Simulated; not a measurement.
**Si3N4 (P6_3/m): P_N, q = 0**

Wanted: the geometry of P_N at charge 0 in Si3N4 (P6_3/m), and the states that it brings. We take a cell of 126 host atoms with 1 N taken out and 1 P put in.

Calculated with an electronic-structure code; plane-wave PAW DFT, PBEsol; relaxation and single points of a defect supercell.

### 1. The structure

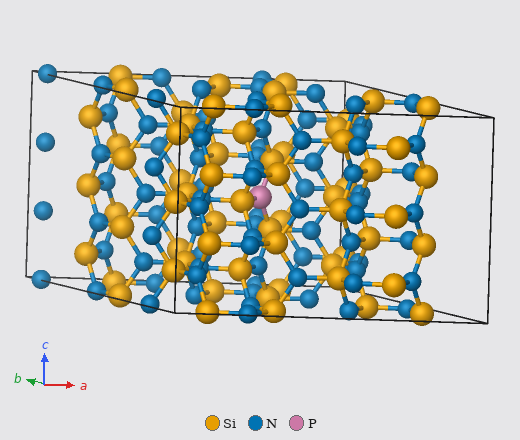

Start, viewed slightly off an axis; silicon orange, nitrogen blue, phosphorus pink. Bonds to atoms that aren't drawn are left out. Some periodic images of atoms are drawn too.

The cell holds 126 atoms: 54 Si, 71 N and 1 P. Cell: a = 13.206 Å, b = 13.206 Å, c = 8.731 Å, α = 90.0°, β = 90.0°, γ = 120.0°. It derives from Si3N4 (space group P6_3/m). Nearest the centre at fractional (0.576, 0.453, 0.583): P83 at 0.00 Å, Si101 at 1.74 Å, Si59 at 1.74 Å, Si56 at 1.74 Å, N62 at 2.78 Å, N123 at 2.82 Å, N81 at 2.82 Å, N116 at 2.82 Å.

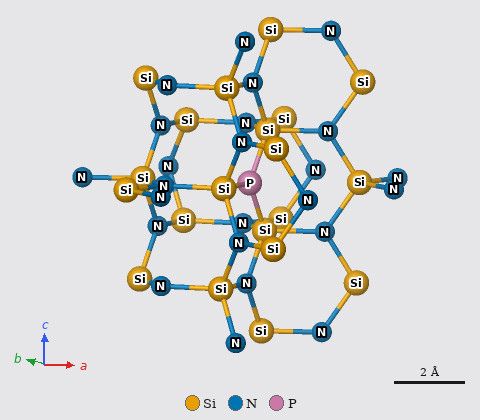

The atoms within 5 Å of the centre.

Known beforehand: the electronic dielectric constant, (4.29, 4.29, 4.37), and the static one, (8.29, 8.29, 8.25), from a response run on this crystal (DFPT, PBEsol) at that run's own cell.

The cell's shortest repeat is 8.7 Å.

### 2. Geometry, PBEsol

Random displacements of about 0.05 Å break the site symmetry at the start, so that the relaxation can reach a distorted minimum if there is one. Forces are taken at one point at (¼, ¼, ¼).

File q0.relax/input.yaml:

```yaml
crystal:
  lattice:
    - [11.43668588, 6.60297367, 0.0]
    - [-11.43668588, 6.60297367, 0.0]
    - [0.0, 0.0, 2.91025578]
  atoms:
    - { symbol: Si, position: [0.01950046, 0.80655545, 0.75] }
    - { symbol: Si, position: [0.3528338, 0.47322211, 0.75] }
    - { symbol: Si, position: [0.68616713, 0.13988878, 0.75] }
    - { symbol: Si, position: [0.21294502, 0.01950046, 0.25] }
    - { symbol: Si, position: [0.54627835, 0.68616713, 0.25] }
    - { symbol: Si, position: [0.87961168, 0.3528338, 0.25] }
    - { symbol: Si, position: [0.13988878, 0.45372165, 0.25] }
    - { symbol: Si, position: [0.47322211, 0.12038832, 0.25] }
    - { symbol: Si, position: [0.80655545, 0.78705498, 0.25] }
    - { symbol: Si, position: [0.19344455, 0.21294502, 0.75] }
    - { symbol: Si, position: [0.52677789, 0.87961168, 0.75] }
    - { symbol: Si, position: [0.86011122, 0.54627835, 0.75] }
    - { symbol: Si, position: [0.12038832, 0.6471662, 0.75] }
    - { symbol: Si, position: [0.45372165, 0.31383287, 0.75] }
    - { symbol: Si, position: [0.78705498, 0.98049954, 0.75] }
    - { symbol: Si, position: [0.31383287, 0.86011122, 0.25] }
    - { symbol: Si, position: [0.6471662, 0.52677789, 0.25] }
    - { symbol: Si, position: [0.98049954, 0.19344455, 0.25] }
    - { symbol: "N", position: [0.0, 0.66666667, 0.75] }
    - { symbol: "N", position: [0.33333333, 0.33333333, 0.75] }
    - { symbol: "N", position: [0.66666667, 0.0, 0.75] }
    - { symbol: "N", position: [0.0, 0.33333333, 0.25] }
    - { symbol: "N", position: [0.33333333, 0.0, 0.25] }
    - { symbol: "N", position: [0.66666667, 0.66666667, 0.25] }
    - { symbol: "N", position: [0.21345843, 0.45653274, 0.75] }
    - { symbol: "N", position: [0.54679176, 0.12319941, 0.75] }
    - { symbol: "N", position: [0.8801251, 0.78986608, 0.75] }
    - { symbol: "N", position: [0.09025902, 0.8801251, 0.25] }
    - { symbol: "N", position: [0.42359235, 0.54679176, 0.25] }
    - { symbol: "N", position: [0.75692569, 0.21345843, 0.25] }
    - { symbol: "N", position: [0.12319941, 0.57640765, 0.25] }
    - { symbol: "N", position: [0.45653274, 0.24307431, 0.25] }
    - { symbol: "N", position: [0.78986608, 0.90974098, 0.25] }
    - { symbol: "N", position: [0.21013392, 0.09025902, 0.75] }
    - { symbol: "N", position: [0.54346726, 0.75692569, 0.75] }
    - { symbol: "N", position: [0.87680059, 0.42359235, 0.75] }
    - { symbol: "N", position: [0.1198749, 0.21013392, 0.25] }
    - { symbol: "N", position: [0.45320824, 0.87680059, 0.25] }
    - { symbol: "N", position: [0.78654157, 0.54346726, 0.25] }
    - { symbol: "N", position: [0.24307431, 0.78654157, 0.75] }
    - { symbol: "N", position: [0.57640765, 0.45320824, 0.75] }
    - { symbol: "N", position: [0.90974098, 0.1198749, 0.75] }
  supercell: [1, 1, 3]
  defects: [{ substitution: { at: 82, symbol: P } }]
basis:
  ecutwfc: 420
  xc_grid: 2
hamiltonian:
  xc: pbesol
  pseudopotentials: { kind: paw, paw: { folder: soft_1 }, xc_functional: pbe }
kpoints:
  mp_grid: { grid: [1, 1, 1], shift: [0.25, 0.25, 0.25] }
scf:
  occupations: { method: fixed }
  max_iter: 80
output:
  forces: true
  charged_corrections: { epsilon: [4.29, 4.29, 4.37], static_epsilon: [8.29, 8.29, 8.25] }
relax:
  f_tol: 0.02
  max_steps: 80
  random_displacement: { amplitude: 0.05, seed: 8295 }
checkpoint:
  write: "../q0.relax.run"
  compress: false
  write_wavefunctions: true
  write_every: 100000
```

Run with:

```console
dft run input.yaml --threads 4 --pin off --max-ram 15073MiB --backend cpu --events-out ev --progress --plain --runs-dir out
```

Numbers of over 12 decimals in the logs are rounded to 6 here.

What it wrote:

```text
[... repeated set-up lines and file paths are left out, and long positions are rounded to six places ...]
Engine: dft, aarch64-unknown-linux-gnu
Pseudopotentials: kind: paw
Pseudopotential: Si, paw, valence charge 4, recommended cutoff 420 eV (normal), soft_1/Si.paw
Pseudopotential: N, paw, valence charge 5, recommended cutoff 420 eV (normal), soft_1/N.paw
Pseudopotential: P, paw, valence charge 5, recommended cutoff 420 eV (normal), soft_1/P.paw
Functional definition: PBEsol
  exchange = pbesol_x
  correlation = pbesol_c
Crystal: 126 atoms, lattice volume = 1318.628 Å³
Basis set: ecut = 420 eV, 25805 PW (Γ), exchange–correlation on 180×180×120 points (8 copies of the dense FFT grid, shifted against one another)
Bands: 414, of which v1, the nominal top of the filled ones, is band 288 counted from 1 (287 counted from 0)
Symmetry: 1 space group operations
k-points: 1
Non-local potential: Si, projectors of the file, l = 0: 2, l = 1: 2, l = 2: 1
Non-local potential: N, projectors of the file, l = 0: 2, l = 1: 2, l = 2: 1
Non-local potential: P, projectors of the file, l = 0: 2, l = 1: 2, l = 2: 1
PAW form: soft (Blöchl's): semilocal exchange-correlation on the pseudo side does not see the compensation charge
PAW frozen core: Si, regenerated for the run's functional, and the local potential with it (the file was generated under x = pbe(κ = 0.804, μ = 0.219515), c = pbe(β = 0.066725))
PAW frozen core: N, regenerated for the run's functional, and the local potential with it (the file was generated under x = pbe(κ = 0.804, μ = 0.219515), c = pbe(β = 0.066725))
PAW frozen core: P, regenerated for the run's functional, and the local potential with it (the file was generated under x = pbe(κ = 0.804, μ = 0.219515), c = pbe(β = 0.066725))
PAW one-centre angular grid: Si, 110 points (default); XC on 64 Gauss nodes
PAW one-centre angular grid: N, 110 points (default); XC on 64 Gauss nodes
PAW one-centre angular grid: P, 110 points (default); XC on 64 Gauss nodes
Initial density: superposition of atomic densities (chi_scale 0.1, normalization cell, long waves kept (reshape's long-wave potential 0.31 eV rms))
Initial wavefunctions: pseudopotential atomic-orbital guess
Functional: x = pbesol(κ = 0.804, μ = 0.123457), c = pbesol(β = 0.046)
SCF iter   1: F=—  HF=-61406.304580 eV  |F-HF|=—  |Δ(HF+E_count)|=         —  Δρ=1.47e-1  dr2=3.01e2  ethr=3.10e-3  ⟨swp⟩=7.0  Hψ=1577  notcnv=0  defer=124
preconditioner: auto → Resta (q_TF=auto, 2.377 Å⁻¹)  ε∞=3.6  [insulator: Δε(μ)=2.994 eV  Ē_g=15.283 eV  n_scr=282 (ndim 8)  ℏωp=24.5 eV  f_vac=0.009  ε∞_Penn≈3.6]
SCF iter   2: F=—  HF=-61314.796043 eV  |F-HF|=—  |Δ(HF+E_count)|=    9.15e1  Δρ=4.88e-2  dr2=2.00e1  ethr=3.10e-3  ⟨swp⟩=4.0  Hψ=934  notcnv=0  defer=124
SCF iter   3: F=—  HF=-61310.710183 eV  |F-HF|=—  |Δ(HF+E_count)|=    4.09e0  Δρ=2.32e-2  dr2=4.23e0  ethr=3.10e-3  ⟨swp⟩=4.0  Hψ=945  notcnv=0  defer=124
SCF iter   4: F=—  HF=-61310.040408 eV  |F-HF|=—  |Δ(HF+E_count)|=   6.70e-1  Δρ=2.38e-3  dr2=8.21e-2  ethr=7.34e-4  ⟨swp⟩=4.0  Hψ=516  notcnv=0  defer=124
SCF iter   5: F=—  HF=-61310.079339 eV  |F-HF|=—  |Δ(HF+E_count)|=   3.89e-2  Δρ=1.58e-3  dr2=3.62e-2  ethr=1.43e-5  ⟨swp⟩=4.0  Hψ=718  notcnv=0  defer=124
SCF iter   6: F=—  HF=-61310.080376 eV  |F-HF|=—  |Δ(HF+E_count)|=   1.04e-3  Δρ=4.65e-4  dr2=4.31e-3  ethr=6.29e-6  ⟨swp⟩=3.0  Hψ=556  notcnv=0  defer=124
SCF iter   7: F=—  HF=-61310.084048 eV  |F-HF|=—  |Δ(HF+E_count)|=   3.67e-3  Δρ=1.26e-4  dr2=3.52e-4  ethr=7.49e-7  ⟨swp⟩=2.0  Hψ=598  notcnv=0  defer=124
SCF iter   8: F=—  HF=-61310.084629 eV  |F-HF|=—  |Δ(HF+E_count)|=   5.81e-4  Δρ=9.66e-5  dr2=1.26e-4  ethr=6.12e-8  ⟨swp⟩=2.0  Hψ=581  notcnv=0  defer=124
SCF iter   9: F=-61310.084659 eV  HF=-61310.084654 eV  |F-HF|=5.34e-6  |Δ(HF+E_count)|=   2.50e-5  Δρ=2.06e-5  dr2=6.07e-6  ethr=1.74e-9  ⟨swp⟩=3.0  Hψ=1571  notcnv=0
SCF 1 converged in 9 iterations: F = -61310.084659 eV  dr2 = 6.07e-6
  greatest PAW one-centre occupation: 0.845 electrons in one spin orbital (limit 2), on the P atom at site 82 (counted from 0), in its partial waves of l = 0
relax step   1: F+E_penalty+E_count = -61310.08465918 eV  Δ(F+E_penalty+E_count) = +0.000e0 eV  max|allowed force component| = 1.509e1 eV/Å  Δτ_max = 0.0000 Å  (9 SCF iters, dr2 threshold 1.00e-5 eV, accepted)
[... the SCF cycles and remarks between the steps are left out from here to the last step ...]
relax step   2: F+E_penalty+E_count = -61317.80639909 eV  Δ(F+E_penalty+E_count) = -7.722e0 eV  max|allowed force component| = 4.156e0 eV/Å  Δτ_max = 0.1948 Å  (6 SCF iters, dr2 threshold 1.00e-4 eV, accepted)
relax step   3: F+E_penalty+E_count = -61320.54901920 eV  Δ(F+E_penalty+E_count) = -2.743e0 eV  max|allowed force component| = 6.933e-1 eV/Å  Δτ_max = 0.1781 Å  (6 SCF iters, dr2 threshold 1.00e-4 eV, accepted)
relax step   4: F+E_penalty+E_count = -61320.73230386 eV  Δ(F+E_penalty+E_count) = -1.833e-1 eV  max|allowed force component| = 3.909e-1 eV/Å  Δτ_max = 0.1452 Å  (6 SCF iters, dr2 threshold 3.00e-5 eV, accepted)
relax step   5: F+E_penalty+E_count = -61320.77236067 eV  Δ(F+E_penalty+E_count) = -4.006e-2 eV  max|allowed force component| = 1.844e-1 eV/Å  Δτ_max = 0.0587 Å  (5 SCF iters, dr2 threshold 9.55e-6 eV, accepted)
relax step   6: F+E_penalty+E_count = -61320.80551205 eV  Δ(F+E_penalty+E_count) = -3.315e-2 eV  max|allowed force component| = 2.035e-1 eV/Å  Δτ_max = 0.1214 Å  (6 SCF iters, dr2 threshold 7.57e-6 eV, accepted)
relax step   7: F+E_penalty+E_count = -61320.81714465 eV  Δ(F+E_penalty+E_count) = -1.163e-2 eV  max|allowed force component| = 2.669e-1 eV/Å  Δτ_max = 0.1232 Å  (6 SCF iters, dr2 threshold 9.22e-6 eV, accepted)
relax step   8: F+E_penalty+E_count = -61320.82752353 eV  Δ(F+E_penalty+E_count) = -1.038e-2 eV  max|allowed force component| = 2.561e-1 eV/Å  Δτ_max = 0.0377 Å  (5 SCF iters, dr2 threshold 7.13e-5 eV, accepted)
relax step   9: F+E_penalty+E_count = -61320.83007165 eV  Δ(F+E_penalty+E_count) = -2.548e-3 eV  max|allowed force component| = 3.322e-2 eV/Å  Δτ_max = 0.0088 Å  (4 SCF iters, dr2 threshold 6.04e-5 eV, accepted)
relax step  10: F+E_penalty+E_count = -61320.83007272 eV  Δ(F+E_penalty+E_count) = -1.067e-6 eV  max|allowed force component| = 3.299e-2 eV/Å  Δτ_max = 0.0000 Å  (4 SCF iters, accepted)
SCF iter   1: F=—  HF=-61320.831152 eV  |F-HF|=—  |Δ(HF+E_count)|=         —  Δρ=1.79e-4  dr2=3.71e-4  ethr=1.05e-6  ⟨swp⟩=5.0  Hψ=795  notcnv=0  defer=124
SCF iter   2: F=—  HF=-61320.831058 eV  |F-HF|=—  |Δ(HF+E_count)|=   9.41e-5  Δρ=9.51e-5  dr2=9.15e-5  ethr=6.44e-8  ⟨swp⟩=2.0  Hψ=639  notcnv=0  defer=124
SCF iter   3: F=—  HF=-61320.830232 eV  |F-HF|=—  |Δ(HF+E_count)|=   8.25e-4  Δρ=2.17e-5  dr2=5.07e-6  ethr=1.59e-8  ⟨swp⟩=3.0  Hψ=746  notcnv=0  defer=123
SCF iter   4: F=—  HF=-61320.830231 eV  |F-HF|=—  |Δ(HF+E_count)|=   8.98e-7  Δρ=6.20e-6  dr2=4.22e-7  ethr=8.80e-10  ⟨swp⟩=2.0  Hψ=583  notcnv=0  defer=123
SCF iter   5: F=-61320.830231 eV  HF=-61320.830231 eV  |F-HF|=1.30e-8  |Δ(HF+E_count)|=   2.61e-8  Δρ=1.52e-6  dr2=3.88e-8  ethr=1.74e-11  ⟨swp⟩=5.0  Hψ=1283  notcnv=0
SCF 11 converged in 5 iterations: F = -61320.830231 eV  dr2 = 3.88e-8
relax step  11: F+E_penalty+E_count = -61320.83023138 eV  Δ(F+E_penalty+E_count) = -1.587e-4 eV  max|allowed force component| = 7.157e-3 eV/Å  Δτ_max = 0.0050 Å  (5 SCF iters, accepted)
NSCF: frozen V_eff on 1 k-points
the band table was solved once a step of the walk had ended and its energy, with any forces and stress, was formed, with the checks that follow a solve (2115 applications of the Hamiltonian). They found nothing against the state; [...]
SCF converged after 5 iterations
Free energy (F): -61320.830231 eV
Harris-Foulkes:  -61320.830231 eV  (|F-HF|=1.30e-8)
Internal energy: -61320.830231 eV  (E = F + TS)
E sigma→0 (E₀):  -61320.830231 eV
Fermi energy:    8.711699 eV
--- Per-component energies (eV) ---
  E_band       = 533.328090
  E_kinetic    = 11915.652321
  E_local      = -18198.448260  (includes V_loc(G=0)·N_el)
  E_nonlocal   = 3676.868380
  E_hartree    = 6428.294273
  E_xc         = -7396.788552
  E_vxc        = -8129.892445  (∫ρ·V_xc dr)
  E_paw        = -36217.208736  (= ΣΔE_a)
  E_vpaw       = -1587.505451  (= ΣTr[D̂ρ^β])
  E_aug_tail   = 0.063789  (compensation charges beyond the density's cutoff)
  E_ewald      = -21533.008837
  E_core_change = 3.745390  (= ΣΔE_core)
  E_smearing   = -0.000000  (= −TS)
  E_closure    = -0.000000  (closes the sum)
  Σ components = -61320.830231   (vs F -61320.830231, Δ=0.00e0)
--- Forces (eV/Å), atoms counted from 1 ---
  atom   1  Si    -0.00092453     0.00041857    -0.00012642
  atom   2  Si    -0.00083335    -0.00152805    -0.00030826
  [... 53 atoms left out ...]
  atom  56  Si    -0.00135881     0.00008039    -0.00019064
  [... 2 atoms left out ...]
  atom  59  Si    -0.00419648     0.00625068    -0.00678196
  [... 2 atoms left out ...]
  atom  62  N     -0.00493178    -0.00493491     0.00011882
  [... 11 atoms left out ...]
  atom  74  N      0.00002119     0.00272731    -0.00177643
  [... 6 atoms left out ...]
  atom  81  N     -0.00155539    -0.00324087     0.00089235
  [... 1 atom left out ...]
  atom  83  P      0.00011320     0.00461570    -0.00171183
  [... 17 atoms left out ...]
  atom 101  Si    -0.00349918     0.00607193     0.00715733
  [... 6 atoms left out ...]
  atom 108  N      0.00181248    -0.00249792    -0.00046487
  [... 7 atoms left out ...]
  atom 116  N      0.00025922     0.00232065     0.00208332
  [... 6 atoms left out ...]
  atom 123  N     -0.00214895    -0.00376200    -0.00101796
  [... 3 atoms left out ...]
  max |Σ_I F_I| component: 2.84e-5 eV/Å
--- Band table (eV) ---
  k-point 0: bands = ["-9.7965", "-9.6404", "-9.5818", "-9.1574", [... 406 left out ...] "17.1879", "17.2182", "17.2453", "17.2599"]
--- Relaxed structure (11 steps of the walk, 11 accepted, 0 SCFs on fresh bases) ---
  F+E_penalty+E_count = -61320.83023138 eV   max|allowed force component| = 7.157e-3 eV/Å
  atoms:
    - { symbol: Si, position: [0.021826, 0.808142, 0.249217] }
    - { symbol: Si, position: [0.351556, 0.474425, 0.249051] }
    [... 53 atoms left out ...]
    - { symbol: Si, position: [0.420945, 0.281338, 0.582977] }
    [... 2 atoms left out ...]
    - { symbol: Si, position: [0.657874, 0.537388, 0.397600] }
    [... 2 atoms left out ...]
    - { symbol: N, position: [0.317195, 0.324113, 0.583021] }
    [... 11 atoms left out ...]
    - { symbol: N, position: [0.444925, 0.231337, 0.410870] }
    [... 6 atoms left out ...]
    - { symbol: N, position: [0.793215, 0.549236, 0.413147] }
    [... 1 atom left out ...]
    - { symbol: P, position: [0.548558, 0.459895, 0.582985] }
    [... 17 atoms left out ...]
    - { symbol: Si, position: [0.657885, 0.537391, 0.768348] }
    [... 6 atoms left out ...]
    - { symbol: N, position: [0.671273, 0.674193, 0.758968] }
    [... 7 atoms left out ...]
    - { symbol: N, position: [0.444907, 0.231329, 0.755084] }
    [... 6 atoms left out ...]
    - { symbol: N, position: [0.793213, 0.549210, 0.752808] }
    [... 3 atoms left out ...]
```

Run time: 4.6 min. Hardware: 4 threads of Arm Neoverse V2, shared host; peak memory 3.1 GiB; 17 min of CPU time.

Step by step:

| step | energy less that of the first step (eV) | largest force component (eV/Å) |
| --- | --- | --- |
| 1 | 0.0000 | 15.0938 |
| 2 | -7.7217 | 4.1559 |
| 3 | -10.4644 | 0.6933 |
| 4 | -10.6476 | 0.3909 |
| 5 | -10.6877 | 0.1844 |
| 6 | -10.7209 | 0.2035 |
| 7 | -10.7325 | 0.2669 |
| 8 | -10.7429 | 0.2561 |
| 9 | -10.7454 | 0.0332 |
| 10 | -10.7454 | 0.0330 |
| 11 | -10.7456 | 0.0072 |

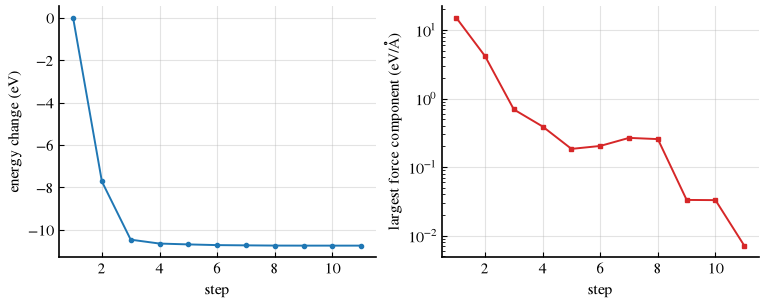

Energy and largest force along the relaxation.

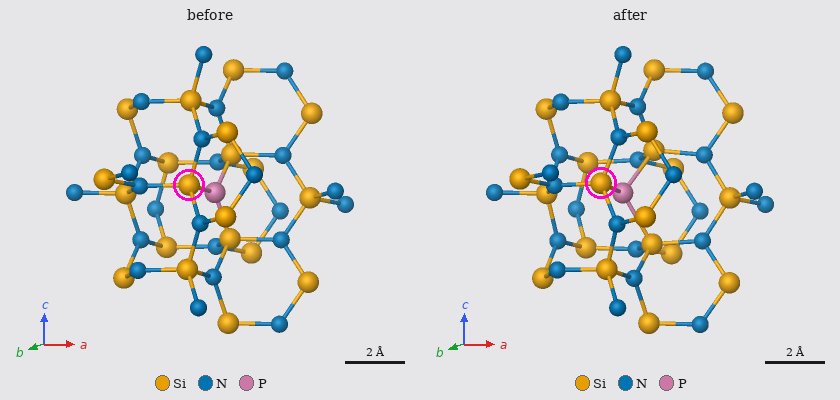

Before and after: the atoms that start within 5 Å of the centre. Si56, which moves most, is ringed if it is among them.

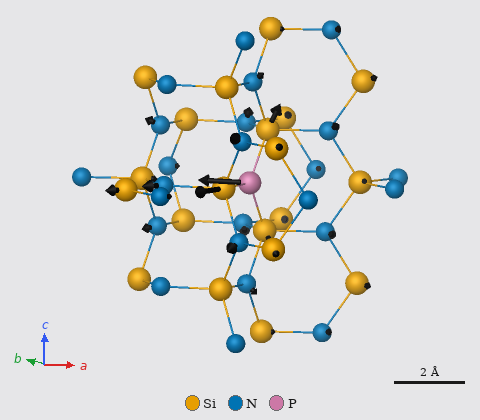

Displacements in the relaxation from the typed sites near the centre, exaggerated, the mean shift taken out; the longest in the cell stands for 0.43 Å.

The atoms that moved most (Å, from the sites as typed, ahead of the random displacement, the mean shift of all atoms taken out):

| atom | dx | dy | dz | length |
| --- | --- | --- | --- | --- |
| Si56 | 0.002 | -0.432 | 0.000 | 0.432 |
| P83 | -0.390 | -0.141 | 0.000 | 0.415 |
| Si101 | 0.006 | 0.140 | 0.163 | 0.215 |
| Si59 | 0.006 | 0.139 | -0.163 | 0.215 |
| N62 | -0.074 | -0.169 | 0.000 | 0.184 |
| N116 | 0.006 | -0.156 | 0.048 | 0.163 |
| N74 | 0.006 | -0.155 | -0.047 | 0.163 |
| Si52 | -0.058 | -0.137 | 0.000 | 0.148 |

The largest force component ends at 0.0072 eV/Å, within the tolerance of 0.02 eV/Å. The energy fell by 10.75 eV, counted from the randomly displaced start.

Neighbours of P83 at the end:

| atom | distance (Å) |
| --- | --- |
| Si101 | 2.067 |
| Si59 | 2.067 |
| Si56 | 2.104 |
| Si44 | 2.623 |
| N62 | 2.659 |
| N108 | 2.900 |
| N66 | 2.900 |
| N71 | 2.944 |
| N113 | 2.944 |
| N125 | 2.994 |
| N41 | 2.994 |

(Part 1 of 2 ends here.)

[Logs are printed without paths, hosts, clocks, repeated set-up lines and the standing remarks that a program may print on its own settings, such as how far it seeks lower states.]

[Hosts, paths, dates, database ids (printed as entryN), source tags and the programs' standing remarks are cut or masked in the printed files.]

[A defect's name tells the site on which it was built; relaxed atoms can leave that site.]

[For some hosts the program warned that the k-mesh of the response run may be too coarse for force constants and the static dielectric constant; such warnings are not shown here.]
